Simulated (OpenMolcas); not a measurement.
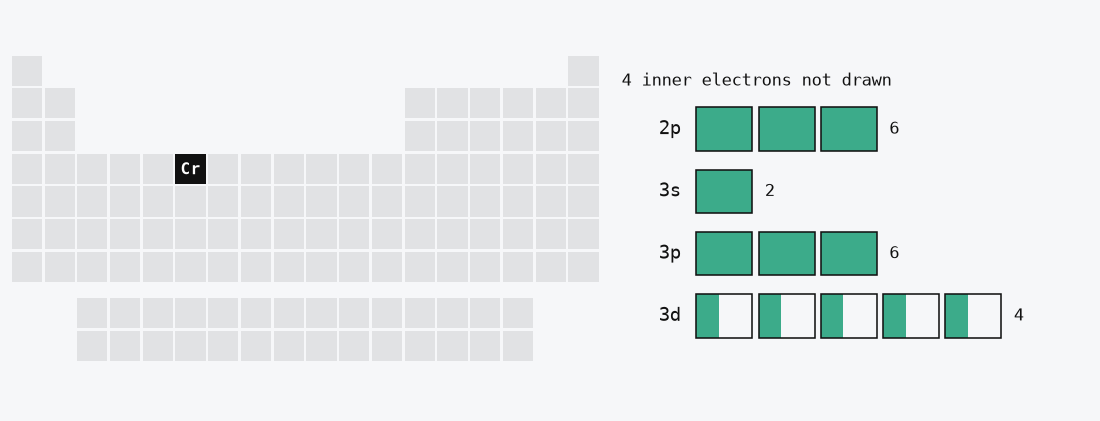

Left, the place of chromium in the periodic table; right, the outer shells of the leading configuration of the lowest level: a box for each of the 2l + 1 orbitals, shaded by the share of the shell that is filled, with the electron count at the right.

Cr²⁺: multiconfigurational calculation (part 1 of 2)

- system: Cr²⁺, among 6 point charges of −2 e at 1.77 Å, trigonal prism (D3h), axial distortion 1.16, whose field is part of the energies.
- method: state-averaged CASSCF, active space 4 electrons in the shell 3d, basis ANO-RCC-VTZP, DKH2 scalar Hamiltonian, spin-orbit coupling by RASSI with atomic mean-field integrals (OpenMolcas)

### The input
```
&GATEWAY
Coord
1

Cr 0.0 0.0 0.0
Basis=ANO-RCC-VTZP
Group=NoSym
NoMove
AngMom=0.0 0.0 0.0
AMFI
XField
6 Angstrom 0
1.483706 0.000000 0.965151 -2.000000
-0.741853 1.284927 0.965151 -2.000000
-0.741853 -1.284927 0.965151 -2.000000
1.483706 0.000000 -0.965151 -2.000000
-0.741853 1.284927 -0.965151 -2.000000
-0.741853 -1.284927 -0.965151 -2.000000
&SEWARD
&RASSCF
FileOrb=start.orb
Symmetry=1
Spin=5
nActEl=4 0 0
Inactive=9
Ras2=5
CIRoot=5 5 1
SDav=5
CIMx=300
Iter=120 100
PrWF=0.3
OrbListing=Nothing
MaxOrb=0
SupSym
1
15 10 11 12 13 14 27 28 29 30 31 32 33 34 35 36
>>> COPY $Project.JobIph JOB001
&RASSCF
FileOrb=start.orb
Symmetry=1
Spin=3
nActEl=4 0 0
Inactive=9
Ras2=5
CIRoot=45 45 1
SDav=45
CIMx=300
Iter=120 100
PrWF=0.3
OrbListing=Nothing
MaxOrb=0
SupSym
1
15 10 11 12 13 14 27 28 29 30 31 32 33 34 35 36
>>> COPY $Project.JobIph JOB002
&RASSCF
FileOrb=start.orb
Symmetry=1
Spin=1
nActEl=4 0 0
Inactive=9
Ras2=5
CIRoot=50 50 1
SDav=50
CIMx=300
Iter=120 100
PrWF=0.3
OrbListing=Nothing
MaxOrb=0
SupSym
1
15 10 11 12 13 14 27 28 29 30 31 32 33 34 35 36
>>> COPY $Project.JobIph JOB003
&RASSI
NrOfJobIphs=3 5 45 50
1 2 3 4 5
1 2 3 4 5 6 7 8 9 10 11 12 13 14 15 16 17 18 19 20 21 22 23 24 25 26 27
28 29 30 31 32 33 34 35 36 37 38 39 40 41 42 43 44 45
1 2 3 4 5 6 7 8 9 10 11 12 13 14 15 16 17 18 19 20 21 22 23 24 25 26 27
28 29 30 31 32 33 34 35 36 37 38 39 40 41 42 43 44 45 46 47 48 49 50
IphNames
JOB001
JOB002
JOB003
EJob
SpinOrbit
DIPRint=1.0
SOCoupling=1000.0
Subsets=2
Property=9
'ANGMOM' 1 'ANGMOM' 2 'ANGMOM' 3 'MLTPL  1' 1 'MLTPL  1' 2 'MLTPL  1' 3
'AMFI' 1 'AMFI' 2 'AMFI' 3
SOProperty=3
'ANGMOM' 1 'ANGMOM' 2 'ANGMOM' 3
```

The file start.orb holds starting orbitals from an earlier step. A driver script formed the levels outside the program, from RASSI's spin-orbit matrix and the active-space energies, averaged over the components of each term or state.

### Output (extracts)
```
--- SEWARD ---
Basis set label: CR.ANO-RCC...6S5P3D2F1G.

      Electronic valence basis set:
      ------------------
      Associated Effective Charge  24.000000 au
      Associated Actual Charge     24.000000 au
      Nuclear Model: Point charge

      Shell  nPrim  nBasis  Cartesian Spherical Contaminant
         s      21       6        X
         p      15       5        X
         d      10       3                 X
         f       6       2                 X
         g       4       1                 X
                  Relativistic Douglas-Kroll-Hess integrals:
                    - DKH order of Hamiltonian: 2
                    - DKH order of Properties : 0
                  Atomic mean-field integrals
--- RASSCF ---
Wave function specifications:
      -----------------------------

      Number of closed shell electrons          18
      Number of electrons in active shells       4
      Max number of holes in RAS1 space          0
      Max nr of electrons in RAS3 space          0
      Number of inactive orbitals                9
      Number of active orbitals                  5
      Number of secondary orbitals              45
      Spin quantum number                      2.0
      State symmetry                             1
Orbital specifications:
      -----------------------

      Symmetry species                           1
                                                 a
      Frozen orbitals                            0
      Inactive orbitals                          9
      Active orbitals                            5
      RAS1 orbitals                              0
      RAS2 orbitals                              5
      RAS3 orbitals                              0
      Secondary orbitals                        45
      Deleted orbitals                           0
      Number of basis functions                 59
      Number of CSFs                             5
      Number of root(s) required                 5
      Iter CI   SX   CI       RASSCF       Energy    max ROT     max BLB   max BLB  Level Ln srch  Step   QN
          iter iter root      energy       change     param      element    value   shift minimum  type update
 Nr of preliminary CI iterations:   1
      Total energies have been shifted. Add                -1000.00 au
        1   1   15    0   -56.01596763    0.00E+00  -1.72E-01*   7  21 1 -1.75E-01*  0.00   0.00    SX    NO
        2   1   18    0   -56.04585661   -2.99E-02* -3.65E-01*   9  23 1  1.65E-01*  0.00   0.00    SX    NO
        3   1   14    0   -55.98753717    5.83E-02* -2.43E-01*   9  23 1 -2.12E-01*  0.00   0.00    SX    NO
        4   1   18    0   -56.03851901   -5.10E-02*  1.92E-01*   9  23 1  2.04E-01*  0.00   0.00    SX    NO
        5   1   14    0   -56.00891579    2.96E-02* -5.77E-02    8  22 1 -1.89E-01*  0.00   0.43    LS   YES
        6   1   15    0   -56.05743336   -4.85E-02*  8.44E-02    7  21 1 -6.72E-02*  0.00   1.89    QN   YES
        7   1   15    0   -56.07339271   -1.60E-02*  1.24E-02   12  34 1 -7.17E-03*  0.00   0.92    QN   YES
        8   1   14    0   -56.07371579   -3.23E-04*  7.13E-03   12  29 1  3.50E-03*  0.00   0.88    QN   YES
        9   1   14    0   -56.07375705   -4.13E-05*  5.10E-04    9  23 1  1.13E-03*  0.00   1.14    QN   YES
       10   1   11    0   -56.07375877   -1.71E-06* -3.01E-04   12  34 1  1.23E-04*  0.00   0.88    QN   YES
       11   1    8    0   -56.07375883   -6.24E-08*  3.48E-05    5  23 1  9.26E-06   0.00   0.93    QN   YES
       12   1    5    0   -56.07375883   -7.23E-10   3.85E-06   14  36 1  2.18E-06   0.00   0.89    QN   YES
      Convergence after 12 iterations
       13   1    5    0   -56.07375883   -2.57E-11   3.85E-06    5  23 1 -3.87E-07   0.00   0.89    QN   YES
      Natural orbitals and occupation numbers for root  1
      sym 1:   0.000000   1.000000   1.000000   1.000000   1.000000
      Natural orbitals and occupation numbers for root  2
      sym 1:  -0.000000   1.000000   1.000000   1.000000   1.000000
      Natural orbitals and occupation numbers for root  3
      sym 1:   1.000000   1.000000   1.000000   0.000000   1.000000
::    RASSCF root number  1 Total energy:  -1056.08466127
::    RASSCF root number  2 Total energy:  -1056.08466126
::    RASSCF root number  3 Total energy:  -1056.08238564
::    RASSCF root number  4 Total energy:  -1056.08238564
::    RASSCF root number  5 Total energy:  -1056.03470035
--- RASSCF ---
Wave function specifications:
      -----------------------------

      Number of closed shell electrons          18
      Number of electrons in active shells       4
      Max number of holes in RAS1 space          0
      Max nr of electrons in RAS3 space          0
      Number of inactive orbitals                9
      Number of active orbitals                  5
      Number of secondary orbitals              45
      Spin quantum number                      1.0
      State symmetry                             1
Orbital specifications:
      -----------------------

      Symmetry species                           1
                                                 a
      Frozen orbitals                            0
      Inactive orbitals                          9
      Active orbitals                            5
      RAS1 orbitals                              0
      RAS2 orbitals                              5
      RAS3 orbitals                              0
      Secondary orbitals                        45
      Deleted orbitals                           0
      Number of basis functions                 59
      Number of CSFs                            45
      Number of root(s) required                45
      Iter CI   SX   CI       RASSCF       Energy    max ROT     max BLB   max BLB  Level Ln srch  Step   QN
          iter iter root      energy       change     param      element    value   shift minimum  type update
 Nr of preliminary CI iterations:   1
      Total energies have been shifted. Add                -1000.00 au
        1   1   10    0   -55.94070136    0.00E+00  -5.87E-02   13  30 1 -1.82E-02*  0.00   0.00    SX    NO
        2   1   16    0   -55.93961424    1.09E-03* -8.25E-02    7  23 1 -4.27E-02*  0.00   0.00    SX    NO
        3   1   17    0   -55.93826102    1.35E-03* -1.27E-01*   7  23 1  5.42E-02*  0.00   0.00    SX    NO
        4   1   15    0   -55.93096891    7.29E-03* -1.46E-01*   7  23 1 -8.03E-02*  0.00   0.00    SX    NO
        5   1   17    0   -55.93020189    7.67E-04*  9.85E-02    7  23 1  9.93E-02*  0.00   0.48    SX   YES
        6   1   15    0   -55.94186410   -1.17E-02*  2.18E-02   12  29 1  1.26E-02*  0.00   0.81    QN   YES
        7   1   14    0   -55.94260783   -7.44E-04* -2.25E-02   12  29 1  6.52E-03*  0.00   1.59    SX   YES
        8   1   15    0   -55.94256320    4.46E-05*  1.59E-02    7  23 1  1.13E-02*  0.00   0.46    SX   YES
        9   1   14    0   -55.94267933   -1.16E-04*  6.08E-03    7  23 1 -6.27E-03*  0.00   0.62    QN   YES
       10   1   12    0   -55.94275328   -7.39E-05* -7.85E-04   12  29 1  3.45E-04*  0.00   1.08    QN   YES
       11   1    9    0   -55.94275372   -4.39E-07* -4.47E-05   12  34 1 -4.27E-05   0.00   0.96    QN   YES
       12   1    7    0   -55.94275372   -2.23E-09   6.61E-06    7  23 1  6.58E-06   0.00   1.03    QN   YES
      Convergence after 12 iterations
       13   1    7    0   -55.94275372   -4.91E-11   6.61E-06    6  16 1  4.46E-07   0.00   1.03    QN   YES
      Natural orbitals and occupation numbers for root  1
      sym 1:   0.114473   0.902869   1.965316   0.114473   0.902869
      Natural orbitals and occupation numbers for root  2
      sym 1:   0.542629   0.508106   1.898531   0.508106   0.542628
      Natural orbitals and occupation numbers for root  3
      sym 1:   0.542628   0.508106   1.898531   0.508106   0.542628
::    RASSCF root number  1 Total energy:  -1056.04125599
::    RASSCF root number  2 Total energy:  -1056.03343551
::    RASSCF root number  3 Total energy:  -1056.03343551
::    RASSCF root number  4 Total energy:  -1056.02649072
::    RASSCF root number  5 Total energy:  -1056.02649072
::    RASSCF root number  6 Total energy:  -1056.00003628
::    RASSCF root number  7 Total energy:  -1056.00003627
::    RASSCF root number  8 Total energy:  -1055.99830731
::    RASSCF root number  9 Total energy:  -1055.99830731
::    RASSCF root number 10 Total energy:  -1055.98637249
::    RASSCF root number 11 Total energy:  -1055.98637249
::    RASSCF root number 12 Total energy:  -1055.98556003
::    RASSCF root number 13 Total energy:  -1055.98454082
::    RASSCF root number 14 Total energy:  -1055.98454082
::    RASSCF root number 15 Total energy:  -1055.98176305
::    RASSCF root number 16 Total energy:  -1055.98176305
::    RASSCF root number 17 Total energy:  -1055.97908201
::    RASSCF root number 18 Total energy:  -1055.97908201
::    RASSCF root number 19 Total energy:  -1055.97585173
::    RASSCF root number 20 Total energy:  -1055.97585173
::    RASSCF root number 21 Total energy:  -1055.96488958
::    RASSCF root number 22 Total energy:  -1055.96488958
::    RASSCF root number 23 Total energy:  -1055.96305727
::    RASSCF root number 24 Total energy:  -1055.95868516
::    RASSCF root number 25 Total energy:  -1055.95813445
::    RASSCF root number 26 Total energy:  -1055.95813445
::    RASSCF root number 27 Total energy:  -1055.93748148
::    RASSCF root number 28 Total energy:  -1055.93748148
::    RASSCF root number 29 Total energy:  -1055.93698044
::    RASSCF root number 30 Total energy:  -1055.93698044
--- RASSCF ---
Wave function specifications:
      -----------------------------

      Number of closed shell electrons          18
      Number of electrons in active shells       4
      Max number of holes in RAS1 space          0
      Max nr of electrons in RAS3 space          0
      Number of inactive orbitals                9
      Number of active orbitals                  5
      Number of secondary orbitals              45
      Spin quantum number                      0.0
      State symmetry                             1
Orbital specifications:
      -----------------------

      Symmetry species                           1
                                                 a
      Frozen orbitals                            0
      Inactive orbitals                          9
      Active orbitals                            5
      RAS1 orbitals                              0
      RAS2 orbitals                              5
      RAS3 orbitals                              0
      Secondary orbitals                        45
      Deleted orbitals                           0
      Number of basis functions                 59
      Number of CSFs                            50
      Number of root(s) required                50
      Iter CI   SX   CI       RASSCF       Energy    max ROT     max BLB   max BLB  Level Ln srch  Step   QN
          iter iter root      energy       change     param      element    value   shift minimum  type update
 Nr of preliminary CI iterations:   1
      Total energies have been shifted. Add                -1000.00 au
        1   1   11    0   -55.87828963    0.00E+00   2.08E-02   10  31 1 -7.36E-03*  0.00   0.00    SX    NO
        2   1   16    0   -55.87811507    1.75E-04* -3.46E-02    7  23 1 -2.07E-02*  0.00   0.00    SX    NO
        3   1   16    0   -55.87757446    5.41E-04*  5.40E-02    7  23 1  2.76E-02*  0.00   0.00    SX    NO
        4   1   16    0   -55.87578981    1.78E-03*  7.06E-02    7  23 1 -4.14E-02*  0.00   0.00    SX    NO
        5   1   19    0   -55.87423079    1.56E-03* -5.81E-02    7  23 1  5.59E-02*  0.00   0.44    SX   YES
        6   1   16    0   -55.87800549   -3.77E-03* -1.41E-02    7  23 1 -1.77E-02*  0.00   0.71    QN   YES
        7   1   14    0   -55.87874135   -7.36E-04* -1.37E-02    7  23 1 -4.56E-03*  0.00   1.44    SX   YES
        8   1   15    0   -55.87870311    3.82E-05*  1.07E-02    7  23 1  8.40E-03*  0.00   0.45    SX   YES
        9   1   14    0   -55.87876810   -6.50E-05* -3.97E-03    7  23 1 -5.26E-03*  0.00   0.60    QN   YES
       10   1   12    0   -55.87881733   -4.92E-05*  4.25E-04    9  21 1 -1.81E-04*  0.00   1.06    QN   YES
       11   1    8    0   -55.87881752   -1.85E-07*  3.98E-05   12  34 1 -2.94E-05   0.00   0.94    QN   YES
       12   1    7    0   -55.87881752   -1.95E-09   4.40E-06    8  22 1  7.79E-06   0.00   0.89    QN   YES
      Convergence after 12 iterations
       13   1    7    0   -55.87881752   -7.09E-11   4.40E-06    7  23 1  5.37E-07   0.00   0.89    QN   YES
      Natural orbitals and occupation numbers for root  1
      sym 1:   0.025663   1.963166   0.992754   0.992753   0.025663
      Natural orbitals and occupation numbers for root  2
      sym 1:   0.025663   1.963166   0.992753   0.992754   0.025663
      Natural orbitals and occupation numbers for root  3
      sym 1:   0.195907   1.923538   0.842323   0.842325   0.195907
::    RASSCF root number  1 Total energy:  -1055.99671977
::    RASSCF root number  2 Total energy:  -1055.99671977
::    RASSCF root number  3 Total energy:  -1055.99087213
::    RASSCF root number  4 Total energy:  -1055.98021384
::    RASSCF root number  5 Total energy:  -1055.98021384
::    RASSCF root number  6 Total energy:  -1055.97532302
::    RASSCF root number  7 Total energy:  -1055.97532302
::    RASSCF root number  8 Total energy:  -1055.95975942
::    RASSCF root number  9 Total energy:  -1055.95975942
::    RASSCF root number 10 Total energy:  -1055.95832009
::    RASSCF root number 11 Total energy:  -1055.95832009
::    RASSCF root number 12 Total energy:  -1055.94234702
::    RASSCF root number 13 Total energy:  -1055.94234702
::    RASSCF root number 14 Total energy:  -1055.94020782
::    RASSCF root number 15 Total energy:  -1055.93402349
::    RASSCF root number 16 Total energy:  -1055.93402349
::    RASSCF root number 17 Total energy:  -1055.93386827
::    RASSCF root number 18 Total energy:  -1055.93386827
::    RASSCF root number 19 Total energy:  -1055.92846823
::    RASSCF root number 20 Total energy:  -1055.92846823
::    RASSCF root number 21 Total energy:  -1055.91454007
::    RASSCF root number 22 Total energy:  -1055.91454007
::    RASSCF root number 23 Total energy:  -1055.90643177
::    RASSCF root number 24 Total energy:  -1055.90643177
::    RASSCF root number 25 Total energy:  -1055.90410505
::    RASSCF root number 26 Total energy:  -1055.90410505
::    RASSCF root number 27 Total energy:  -1055.89381448
::    RASSCF root number 28 Total energy:  -1055.88994433
::    RASSCF root number 29 Total energy:  -1055.87239172
::    RASSCF root number 30 Total energy:  -1055.87239172
```

(Continued in part 2.) Outcome of the run: converged.

Run time: the OpenMolcas run behind this took 30 s (wall time) on one thread (processor not recorded).
